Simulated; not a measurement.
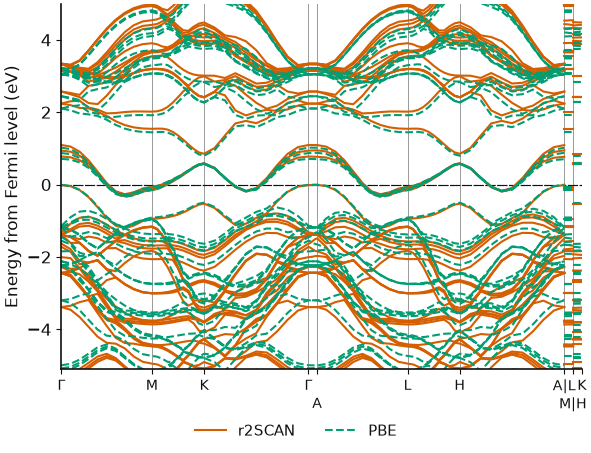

Band structures of Nb$_{3}$MoS$_{8}$, space group P-6m2, 12 atoms in the cell, by two methods on the same cell. Each is counted from its own Fermi level.

**What changes from one method to the other?**

Both give a metal. The 7 bands that come within 1 eV of the Fermi level differ by 0.08 eV on average and by 0.21 eV at most (at K).

Settings. r2SCAN: DFT r2SCAN, scalar-relativistic, plane waves, PAW, no spin polarisation, 12×12×2 k mesh, 500 eV cutoff. PBE: DFT PBE, scalar-relativistic, plane waves, PAW, no spin polarisation, 12×12×2 k mesh, 420 eV cutoff, Gaussian smearing of 0.1 eV.

The structure is an invented one, so it need not be a known or stable phase.

Cost: of two timed runs behind this (inputs of 12 atoms), the shorter needed 2.5 min of wall time and the longer 3.9 min, on 4 threads of Intel Xeon at 2.5 GHz (Skylake/Cascade Lake). The hosts were shared with other jobs. The program was a development build.
